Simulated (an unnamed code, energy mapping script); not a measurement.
# MnHO2 monolayer: J from the energies of magnetic orders, part 2 of 3

Wanted: the magnetic order of MnHO2 monolayer, its couplings and an estimate of its ordering temperature, by PBE+U with a computed U.

PBE with U on Mn d by linear response, ortho-atomic projectors; plane waves, U on orthogonalised atomic orbitals unless named otherwise, collinear spin, no spin–orbit coupling.

So far. Step 4 (Parallel start in cell A (8 atoms)): The run ends ferromagnetic.

## Step 5: Run 2 (compensated +−; cell A, 8 atoms)

Level of this step: PBE with U = 5.32 eV on Mn d, ortho-atomic projectors (unnamed code).

This order reverses 2 of the 2 neighbours at 2.89 Å, 2 of the 4 neighbours at 3.18 Å and 2 of the 4 neighbours at 5.17 Å, counted for an average magnetic atom.

Contents of input.yaml:

```yaml
crystal:
  lattice:
    - [3.17684992, 5.8e-08, 0.0]
    - [-2.62564784, 5.145010082, 0.0]
    - [0.0, 0.0, 18.054585]
  atoms:
    - { symbol: Mn, position: [0.053683, 0.0134205, 0.531876], spin: 4.5 }
    - { symbol: Mn, position: [0.053683, 0.5134205, 0.531876], spin: -4.5 }
    - { symbol: O, position: [0.779624, 0.19490575, 0.472568] }
    - { symbol: O, position: [0.779624, 0.69490575, 0.472568] }
    - { symbol: O, position: [0.336483, 0.3341205, 0.584593] }
    - { symbol: O, position: [0.336483, 0.8341205, 0.584593] }
    - { symbol: H, position: [0.806098, 0.20152425, 0.415407] }
    - { symbol: H, position: [0.806098, 0.70152425, 0.415407] }
magnetization:
  spin_polarized: true
kpoints:
  mp_grid: { grid: [9, 5, 1] }
hamiltonian:
  xc: pbe
  hubbard:
    sites:
      - { species: Mn, l: d, u_eff: 5.32 }
      - { site: 0, l: d, u_eff: 5.32, starting_ns: [{ spin: up, occupation_matrix: mn1_major }, { spin: down, occupation_matrix: mn1_minor }] }
      - { site: 1, l: d, u_eff: 5.32, starting_ns: [{ spin: up, occupation_matrix: mn1_minor }, { spin: down, occupation_matrix: mn1_major }] }
    projectors: ortho-atomic
    occupation_matrices:
      mn1_major:
        matrix:
          - [0.996, -0.001, 0.0, -0.002, -0.002]
          - [-0.001, 0.938, 0.097, 0.067, -0.054]
          - [0.0, 0.097, 0.797, -0.138, 0.097]
          - [-0.002, 0.067, -0.138, 0.901, 0.065]
          - [-0.002, -0.054, 0.097, 0.065, 0.943]
      mn1_minor:
        matrix:
          - [0.058, -0.009, -0.004, 0.004, 0.006]
          - [-0.009, 0.106, -0.037, -0.018, 0.047]
          - [-0.004, -0.037, 0.16, 0.075, -0.037]
          - [0.004, -0.018, 0.075, 0.124, -0.014]
          - [0.006, 0.047, -0.037, -0.014, 0.115]
scf:
  occupations: { method: fermi_dirac, width: 0.05 }
output:
  eigenvalues: true
```

The run is started by

```sh
dft run input.yaml --threads 4 --pin off --max-ram 8192MiB --backend cpu --events-out ev --progress --plain --runs-dir out
```

Numbers of over 12 decimals in the logs are rounded to 6 here.

The program printed:

```text
[...]
Crystal: 8 atoms, lattice volume = 295.101 Å³
Basis set: ecut = 420 eV, 5785 PW (Γ)
Bands: 41, of which v1, the nominal top of the filled ones, is band 28 counted from 1 (27 counted from 0)
Symmetry: 1 space group operations
[...]
k-points: 23 of 45 (time reversal used)
[...]
Starting moments: Σ|m| = 9 μB on 2 of 8 sites
[...]
SCF iter   1: F=—  HF=-10100.321138 eV  |F-HF|=—  |Δ(HF+E_count)|=         —  Δρ=5.00e-2 (↑5.00e-2 ↓5.00e-2)  dr2=2.98e1  dr2_m=9.37e-1  M=0.000 μB ∫|m|=8.328 μB  β_m=0.30  ethr=3.10e-3  ⟨swp⟩=6.7  Hψ=4079  notcnv=0  defer=69
[...]
SCF iter  15: F=—  HF=-10094.019123 eV  |F-HF|=—  |Δ(HF+E_count)|=   1.20e-4  Δρ=2.24e-4 (↑2.24e-4 ↓2.24e-4)  dr2=1.16e-5  dr2_m=1.33e-4  M=0.000 μB ∫|m|=8.578 μB  β_m=0.30  ethr=3.77e-9  ⟨swp⟩=2.0  Hψ=1500  notcnv=0  defer=87
[...]
spin-set hold released at iteration 15 (site moments' squared step at or under half its running peak, from the soft ceiling on): the magnetisation degrees of freedom join the quasi-Newton model from the next iteration; the mixer history was flushed
SCF iter  16: F=—  HF=-10094.019200 eV  |F-HF|=—  |Δ(HF+E_count)|=   7.70e-5  Δρ=1.84e-4 (↑1.84e-4 ↓1.84e-4)  dr2=1.16e-6  dr2_m=9.10e-5  M=0.000 μB ∫|m|=8.576 μB  β_m=0.65  ethr=3.77e-9  ⟨swp⟩=2.2  Hψ=1482  notcnv=0  defer=87
[...]
SCF iter  21: F=-10094.019375 eV  HF=-10094.019375 eV  |F-HF|=4.28e-9  |Δ(HF+E_count)|=   2.10e-8  Δρ=2.44e-6 (↑2.44e-6 ↓2.44e-6)  dr2=1.78e-8  dr2_m=1.07e-8  M=0.000 μB ∫|m|=8.562 μB  ethr=1.79e-10  ⟨swp⟩=14.4  Hψ=4610  notcnv=0
SCF 1 converged in 21 iterations: F = -10094.019375 eV  dr2 = 1.78e-8
[...]
SCF converged after 21 iterations
Magnetization: 0.0000 μB (28.0000 up, 28.0000 down)
Absolute magnetization: 8.5848 μB (∫|ρ↑−ρ↓|, with the PAW one-centre terms)
[...]
Per-site moments (μB) at R_I (Å): [(3.397283, 0.786090), (-3.397283, 0.786090), (0.011723, 0.426828), (-0.011723, 0.426828), (-0.043379, 0.786090), (0.043379, 0.786090), (0.00112627, 0.426828), (-0.00112627, 0.426828)]
Free energy (F): -10094.019375 eV
[...]
Internal energy: -10094.019349 eV  (E = F + TS)
E sigma→0 (E₀):  -10094.019362 eV
Entropy (-TS):   -0.000026 eV (-0.003 meV/atom)
Fermi energy:    -1.150702 eV
[...]
--- Specified on-site occupations, and those of the state reported ---
  electrons in the specified blocks: 10.2760 specified, 10.2913 found
[...]
--- Band table (eV; the first three rows and the last of 46) ---
  k-point 0 ↑: bands = [... 24 lower, -3.3961, -3.0637, -2.7878, -1.5803, -0.7761, 0.2255, 2.0960, 2.3812, ... 9 higher]
  k-point 1 ↑: bands = [... 24 lower, -3.3758, -2.9278, -2.7257, -1.6010, -0.5770, 0.0591, 2.0533, 2.2577, ... 9 higher]
  k-point 2 ↑: bands = [... 24 lower, -3.2671, -2.7823, -2.5412, -1.6981, -0.4020, 0.1296, 1.0285, 2.2888, ... 9 higher]
  k-point 22 ↓: bands = [... 24 lower, -3.8628, -3.2444, -2.5945, -2.2089, -0.0125, 1.6658, 2.5320, 2.6138, ... 9 higher]
Occupation matrices written to <dir>
```

Elapsed: 15 s, on 4 threads of Arm Neoverse V1, shared host; peak memory 0.84 GiB.

Spin moment in the sphere by atom:

| atom | spin moment in the sphere (μB) |
| --- | --- |
| Mn1 | 3.40 |
| Mn2 | -3.40 |
| O3 | 0.01 |
| O4 | -0.01 |
| O5 | -0.04 |
| O6 | 0.04 |
| H7 | 0.00 |
| H8 | 0.00 |

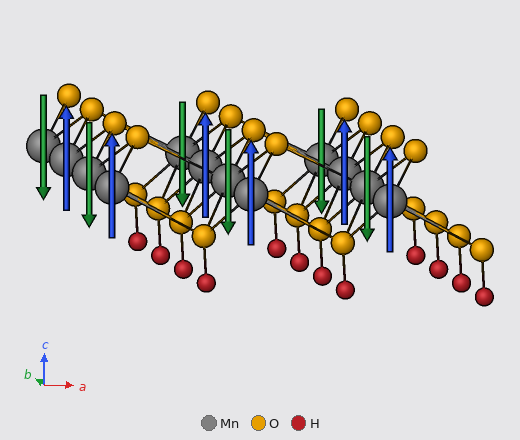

Spin moment in the sphere as arrows, the longest 3.40 μB. Up and down stand for the sign. Arrows give size and sign along the axis of quantisation, drawn up and down the page. The two directions have two colours. 3×2×1 cells are drawn.

The run ends antiferromagnetic, 18.39 meV a magnetic atom above the parallel order of its cell.

## Step 6: Parallel start in cell B (8 atoms)

A new cell needs its own zero of energy.

This run holds the same structure in another cell (a 3.177 → 6.354 Å, b 5.776 → 2.888 Å).

Contents of input.yaml:

```yaml
crystal:
  lattice:
    - [6.35369984, 1.16e-07, 0.0]
    - [-1.31282392, 2.572505041, 0.0]
    - [0.0, 0.0, 18.054585]
  atoms:
    - { symbol: Mn, position: [0.0268415, 0.026841, 0.531876], spin: 4.5 }
    - { symbol: Mn, position: [0.5268415, 0.026841, 0.531876], spin: 4.5 }
    - { symbol: O, position: [0.389812, 0.3898115, 0.472568] }
    - { symbol: O, position: [0.889812, 0.3898115, 0.472568] }
    - { symbol: O, position: [0.1682415, 0.668241, 0.584593] }
    - { symbol: O, position: [0.6682415, 0.668241, 0.584593] }
    - { symbol: H, position: [0.403049, 0.4030485, 0.415407] }
    - { symbol: H, position: [0.903049, 0.4030485, 0.415407] }
magnetization:
  spin_polarized: true
kpoints:
  mp_grid: { grid: [5, 10, 1] }
hamiltonian:
  xc: pbe
  hubbard:
    sites:
      - { species: Mn, l: d, u_eff: 5.32 }
      - { site: 0, l: d, u_eff: 5.32, starting_ns: [{ spin: up, occupation_matrix: mn1_major }, { spin: down, occupation_matrix: mn1_minor }] }
      - { site: 1, l: d, u_eff: 5.32, starting_ns: [{ spin: up, occupation_matrix: mn1_major }, { spin: down, occupation_matrix: mn1_minor }] }
    projectors: ortho-atomic
    occupation_matrices:
      mn1_major:
        matrix:
          - [0.996, -0.001, 0.0, -0.002, -0.002]
          - [-0.001, 0.938, 0.097, 0.067, -0.054]
          - [0.0, 0.097, 0.797, -0.138, 0.097]
          - [-0.002, 0.067, -0.138, 0.901, 0.065]
          - [-0.002, -0.054, 0.097, 0.065, 0.943]
      mn1_minor:
        matrix:
          - [0.058, -0.009, -0.004, 0.004, 0.006]
          - [-0.009, 0.106, -0.037, -0.018, 0.047]
          - [-0.004, -0.037, 0.16, 0.075, -0.037]
          - [0.004, -0.018, 0.075, 0.124, -0.014]
          - [0.006, 0.047, -0.037, -0.014, 0.115]
scf:
  occupations: { method: fermi_dirac, width: 0.05 }
output:
  eigenvalues: true
```

The program printed:

```text
[...]
k-point 1 ↑: bands = [... 24 lower, -5.2182, -4.3688, -4.2168, -3.8437, -3.5021, -2.5025, -1.9196, -1.1043, ... 9 higher]
  k-point 2 ↑: bands = [... 24 lower, -5.2773, -4.4527, -4.1214, -3.8617, -3.2554, -2.4410, -1.9877, -1.4399, ... 9 higher]
  k-point 25 ↓: bands = [... 24 lower, -0.1721, 1.1985, 2.2628, 2.2767, 2.5304, 2.7747, 2.9281, 2.9787, ... 9 higher]
Occupation matrices written to <dir>
[key lines of the parts left out:]
SCF converged after 16 iterations
Magnetization: 7.9988 μB (31.9994 up, 24.0006 down)
Free energy (F): -10094.056527 eV
Fermi energy:    -0.861810 eV
```

Wall time 26 s (4 threads); peak memory 0.91 GiB.

The run ends ferromagnetic. For each magnetic atom its energy differs from the parallel run of the first cell by 0.09 meV, an error that one common reference would have brought in.

## Step 7: Order 4: compensated +−, cell B of 8 atoms

This order reverses 0 of the 2 neighbours at 2.89 Å, 4 of the 4 neighbours at 3.18 Å and 4 of the 4 neighbours at 5.17 Å, counted for an average magnetic atom.

Changes to input.yaml since step 6:

```diff
@@ -7,3 +7,3 @@
     - { symbol: Mn, position: [0.0268415, 0.026841, 0.531876], spin: 4.5 }
-    - { symbol: Mn, position: [0.5268415, 0.026841, 0.531876], spin: 4.5 }
+    - { symbol: Mn, position: [0.5268415, 0.026841, 0.531876], spin: -4.5 }
     - { symbol: O, position: [0.389812, 0.3898115, 0.472568] }
@@ -24,3 +24,3 @@
       - { site: 0, l: d, u_eff: 5.32, starting_ns: [{ spin: up, occupation_matrix: mn1_major }, { spin: down, occupation_matrix: mn1_minor }] }
-      - { site: 1, l: d, u_eff: 5.32, starting_ns: [{ spin: up, occupation_matrix: mn1_major }, { spin: down, occupation_matrix: mn1_minor }] }
+      - { site: 1, l: d, u_eff: 5.32, starting_ns: [{ spin: up, occupation_matrix: mn1_minor }, { spin: down, occupation_matrix: mn1_major }] }
     projectors: ortho-atomic
```

The program printed:

```text
[...]
Crystal: 8 atoms, lattice volume = 295.101 Å³
Basis set: ecut = 420 eV, 5771 PW (Γ)
Bands: 41, of which v1, the nominal top of the filled ones, is band 28 counted from 1 (27 counted from 0)
Symmetry: 1 space group operations
k-points: 26 of 50 (time reversal used)
[...]
Starting moments: Σ|m| = 9 μB on 2 of 8 sites
[...]
k-point 1 ↑: bands = [... 24 lower, -3.6771, -3.4151, -2.4768, -1.6969, -0.5228, 0.4327, 2.1172, 2.3394, ... 9 higher]
  k-point 2 ↑: bands = [... 24 lower, -3.5515, -3.2401, -2.3851, -1.9614, -0.2647, 0.2524, 2.0613, 2.5870, ... 9 higher]
  k-point 25 ↓: bands = [... 24 lower, -3.4513, -3.3673, -2.4589, -1.9342, -0.2252, 0.4422, 1.3318, 2.3026, ... 9 higher]
Occupation matrices written to <dir>
[key lines of the parts left out:]
SCF converged after 21 iterations
Magnetization: 0.0000 μB (28.0000 up, 28.0000 down)
Free energy (F): -10094.046688 eV
Fermi energy:    -1.150396 eV
```

Wall time 34 s (4 threads); peak memory 0.94 GiB; 2.2 min of CPU time.

The run ends antiferromagnetic, 4.64 meV a magnetic atom above the parallel order of its cell.

## Step 8: Run 5 (parallel; cell C, 12 atoms)

A new cell needs its own zero of energy.

Contents of input.yaml:

```yaml
crystal:
  lattice:
    - [3.17684992, 5.8e-08, 0.0]
    - [-3.93847176, 7.717515123, 0.0]
    - [0.0, 0.0, 18.054585]
  atoms:
    - { symbol: Mn, position: [0.053683, 0.008947, 0.531876], spin: 4.5 }
    - { symbol: Mn, position: [0.053683, 0.342280333, 0.531876], spin: 4.5 }
    - { symbol: Mn, position: [0.053683, 0.675613667, 0.531876], spin: 4.5 }
    - { symbol: O, position: [0.779624, 0.129937167, 0.472568] }
    - { symbol: O, position: [0.779624, 0.4632705, 0.472568] }
    - { symbol: O, position: [0.779624, 0.796603833, 0.472568] }
    - { symbol: O, position: [0.336483, 0.222747, 0.584593] }
    - { symbol: O, position: [0.336483, 0.556080333, 0.584593] }
    - { symbol: O, position: [0.336483, 0.889413667, 0.584593] }
    - { symbol: H, position: [0.806098, 0.1343495, 0.415407] }
    - { symbol: H, position: [0.806098, 0.467682833, 0.415407] }
    - { symbol: H, position: [0.806098, 0.801016167, 0.415407] }
magnetization:
  spin_polarized: true
kpoints:
  mp_grid: { grid: [9, 4, 1] }
hamiltonian:
  xc: pbe
  hubbard:
    sites:
      - { species: Mn, l: d, u_eff: 5.32 }
      - { site: 0, l: d, u_eff: 5.32, starting_ns: [{ spin: up, occupation_matrix: mn1_major }, { spin: down, occupation_matrix: mn1_minor }] }
      - { site: 1, l: d, u_eff: 5.32, starting_ns: [{ spin: up, occupation_matrix: mn1_major }, { spin: down, occupation_matrix: mn1_minor }] }
      - { site: 2, l: d, u_eff: 5.32, starting_ns: [{ spin: up, occupation_matrix: mn1_major }, { spin: down, occupation_matrix: mn1_minor }] }
    projectors: ortho-atomic
    occupation_matrices:
      mn1_major:
        matrix:
          - [0.996, -0.001, 0.0, -0.002, -0.002]
          - [-0.001, 0.938, 0.097, 0.067, -0.054]
          - [0.0, 0.097, 0.797, -0.138, 0.097]
          - [-0.002, 0.067, -0.138, 0.901, 0.065]
          - [-0.002, -0.054, 0.097, 0.065, 0.943]
      mn1_minor:
        matrix:
          - [0.058, -0.009, -0.004, 0.004, 0.006]
          - [-0.009, 0.106, -0.037, -0.018, 0.047]
          - [-0.004, -0.037, 0.16, 0.075, -0.037]
          - [0.004, -0.018, 0.075, 0.124, -0.014]
          - [0.006, 0.047, -0.037, -0.014, 0.115]
scf:
  occupations: { method: fermi_dirac, width: 0.05 }
output:
  eigenvalues: true
```

The program printed:

```text
[...]
Crystal: 12 atoms, lattice volume = 442.651 Å³
Basis set: ecut = 420 eV, 8661 PW (Γ)
Bands: 61, of which v1, the nominal top of the filled ones, is band 42 counted from 1 (41 counted from 0)
Symmetry: 3 space group operations
[...]
k-points: 19 of 36 (time reversal used)
[...]
Starting moments: Σ|m| = 13.5 μB on 3 of 12 sites
[...]
k-point 1 ↑: bands = [... 38 lower, -4.4547, -4.1817, -3.9198, -3.8286, -3.3757, -2.5834, -2.5334, -1.6286, ... 15 higher]
  k-point 2 ↑: bands = [... 38 lower, -4.3910, -4.3910, -3.8514, -3.8514, -3.4546, -2.4234, -2.4234, -1.6228, ... 15 higher]
  k-point 18 ↓: bands = [... 38 lower, 2.0118, 2.2774, 2.2861, 2.6974, 2.9226, 2.9844, 3.0086, 3.0196, ... 15 higher]
Occupation matrices written to <dir>
[key lines of the parts left out:]
SCF converged after 16 iterations
Magnetization: 11.9981 μB (47.9991 up, 36.0009 down)
Free energy (F): -15141.085045 eV
Fermi energy:    -0.860700 eV
```

The job ended after 46 s (4 threads; peak memory 1.4 GiB).

The run ends ferromagnetic. For each magnetic atom its energy differs from the parallel run of the first cell by 0.01 meV, an error that one common reference would have brought in.

## Step 9: Run 6 (uncompensated ++−; cell C, 12 atoms)

This order reverses 1.33 of the 2 neighbours at 2.89 Å, 1.33 of the 4 neighbours at 3.18 Å and 2.67 of the 4 neighbours at 5.17 Å, counted for an average magnetic atom.

Changes to input.yaml since step 8:

```diff
@@ -8,3 +8,3 @@
     - { symbol: Mn, position: [0.053683, 0.342280333, 0.531876], spin: 4.5 }
-    - { symbol: Mn, position: [0.053683, 0.675613667, 0.531876], spin: 4.5 }
+    - { symbol: Mn, position: [0.053683, 0.675613667, 0.531876], spin: -4.5 }
     - { symbol: O, position: [0.779624, 0.129937167, 0.472568] }
@@ -29,3 +29,3 @@
       - { site: 1, l: d, u_eff: 5.32, starting_ns: [{ spin: up, occupation_matrix: mn1_major }, { spin: down, occupation_matrix: mn1_minor }] }
-      - { site: 2, l: d, u_eff: 5.32, starting_ns: [{ spin: up, occupation_matrix: mn1_major }, { spin: down, occupation_matrix: mn1_minor }] }
+      - { site: 2, l: d, u_eff: 5.32, starting_ns: [{ spin: up, occupation_matrix: mn1_minor }, { spin: down, occupation_matrix: mn1_major }] }
     projectors: ortho-atomic
```

The program printed:

```text
[...]
Crystal: 12 atoms, lattice volume = 442.651 Å³
Basis set: ecut = 420 eV, 8661 PW (Γ)
Bands: 61, of which v1, the nominal top of the filled ones, is band 42 counted from 1 (41 counted from 0)
Symmetry: 1 space group operations
[...]
k-points: 19 of 36 (time reversal used)
[...]
Starting moments: Σ|m| = 13.5 μB on 3 of 12 sites
[...]
k-point 1 ↑: bands = [... 38 lower, -3.3948, -3.0040, -2.7873, -2.5033, -1.7126, -1.3414, -0.6228, -0.3537, ... 15 higher]
  k-point 2 ↑: bands = [... 38 lower, -3.4299, -2.9980, -2.7553, -2.4356, -1.6724, -1.3542, -0.3805, -0.3138, ... 15 higher]
  k-point 18 ↓: bands = [... 38 lower, -2.5806, -2.1355, -0.0946, 1.6654, 2.0464, 2.3729, 2.4790, 2.5365, ... 15 higher]
Occupation matrices written to <dir>
[key lines of the parts left out:]
SCF converged after 23 iterations
Magnetization: 3.9998 μB (43.9999 up, 40.0001 down)
Free energy (F): -15141.044855 eV
Fermi energy:    -1.030764 eV
```

Wall time 62 s (4 threads); peak memory 1.4 GiB; 3.9 min of CPU time.

The run ends ferrimagnetic, 13.15 meV a magnetic atom above the parallel order of its cell.

## Step 10: Parallel start in cell D (12 atoms)

A new cell needs its own zero of energy.

This run holds the same structure in another cell (a 3.177 → 9.531 Å, b 8.664 → 2.888 Å).

Contents of input.yaml:

```yaml
crystal:
  lattice:
    - [9.53054976, 1.74e-07, 0.0]
    - [-1.31282392, 2.572505041, 0.0]
    - [0.0, 0.0, 18.054585]
  atoms:
    - { symbol: Mn, position: [0.017894333, 0.026841, 0.531876], spin: 4.5 }
    - { symbol: Mn, position: [0.351227667, 0.026841, 0.531876], spin: 4.5 }
    - { symbol: Mn, position: [0.684561, 0.026841, 0.531876], spin: 4.5 }
    - { symbol: O, position: [0.259874667, 0.3898115, 0.472568] }
    - { symbol: O, position: [0.593208, 0.3898115, 0.472568] }
    - { symbol: O, position: [0.926541333, 0.3898115, 0.472568] }
    - { symbol: O, position: [0.112161, 0.668241, 0.584593] }
    - { symbol: O, position: [0.445494333, 0.668241, 0.584593] }
    - { symbol: O, position: [0.778827667, 0.668241, 0.584593] }
    - { symbol: H, position: [0.268699333, 0.4030485, 0.415407] }
    - { symbol: H, position: [0.602032667, 0.4030485, 0.415407] }
    - { symbol: H, position: [0.935366, 0.4030485, 0.415407] }
magnetization:
  spin_polarized: true
kpoints:
  mp_grid: { grid: [4, 12, 1] }
hamiltonian:
  xc: pbe
  hubbard:
    sites:
      - { species: Mn, l: d, u_eff: 5.32 }
      - { site: 0, l: d, u_eff: 5.32, starting_ns: [{ spin: up, occupation_matrix: mn1_major }, { spin: down, occupation_matrix: mn1_minor }] }
      - { site: 1, l: d, u_eff: 5.32, starting_ns: [{ spin: up, occupation_matrix: mn1_major }, { spin: down, occupation_matrix: mn1_minor }] }
      - { site: 2, l: d, u_eff: 5.32, starting_ns: [{ spin: up, occupation_matrix: mn1_major }, { spin: down, occupation_matrix: mn1_minor }] }
    projectors: ortho-atomic
    occupation_matrices:
      mn1_major:
        matrix:
          - [0.996, -0.001, 0.0, -0.002, -0.002]
          - [-0.001, 0.938, 0.097, 0.067, -0.054]
          - [0.0, 0.097, 0.797, -0.138, 0.097]
          - [-0.002, 0.067, -0.138, 0.901, 0.065]
          - [-0.002, -0.054, 0.097, 0.065, 0.943]
      mn1_minor:
        matrix:
          - [0.058, -0.009, -0.004, 0.004, 0.006]
          - [-0.009, 0.106, -0.037, -0.018, 0.047]
          - [-0.004, -0.037, 0.16, 0.075, -0.037]
          - [0.004, -0.018, 0.075, 0.124, -0.014]
          - [0.006, 0.047, -0.037, -0.014, 0.115]
scf:
  occupations: { method: fermi_dirac, width: 0.05 }
output:
  eigenvalues: true
```

The program printed:

```text
[...]
Crystal: 12 atoms, lattice volume = 442.651 Å³
Basis set: ecut = 420 eV, 8657 PW (Γ)
Bands: 61, of which v1, the nominal top of the filled ones, is band 42 counted from 1 (41 counted from 0)
Symmetry: 3 space group operations
k-points: 26 of 48 (time reversal used)
[...]
Starting moments: Σ|m| = 13.5 μB on 3 of 12 sites
[...]
k-point 1 ↑: bands = [... 38 lower, -4.1809, -4.1475, -3.9212, -3.8276, -3.3695, -2.9092, -2.5322, -2.0003, ... 15 higher]
  k-point 2 ↑: bands = [... 38 lower, -4.3900, -4.2206, -3.8504, -3.8330, -3.3221, -2.5973, -2.4222, -1.9761, ... 15 higher]
  k-point 25 ↓: bands = [... 38 lower, 2.1667, 2.4489, 2.4489, 2.4625, 2.9221, 2.9648, 2.9648, 3.0091, ... 15 higher]
Occupation matrices written to <dir>
[key lines of the parts left out:]
SCF converged after 17 iterations
Magnetization: 11.9983 μB (47.9992 up, 36.0008 down)
Free energy (F): -15141.085006 eV
Fermi energy:    -0.859565 eV
```

Run time: 62 s. Hardware: 4 threads; peak memory 1.6 GiB; 4 min of CPU time.

The run ends ferromagnetic. For each magnetic atom its energy differs from the parallel run of the first cell by 0.02 meV, an error that one common reference would have brought in.

(Continued in part 3 of 3.)

[Logs and program files are shortened in this print: banners, set-up blocks, solver, clock and traceback lines can be left out without a mark of their own.]

[Logs are printed without paths, hosts, clocks, repeated set-up lines and the standing remarks that a program may print on its own settings, such as how far it seeks lower states.]

[Hosts, paths, dates, database ids (printed as entryN), source tags and the programs' standing remarks are cut or masked in the printed files.]

[Where a cell is said to come from a database of computed structures, the database is the Materials Project.]
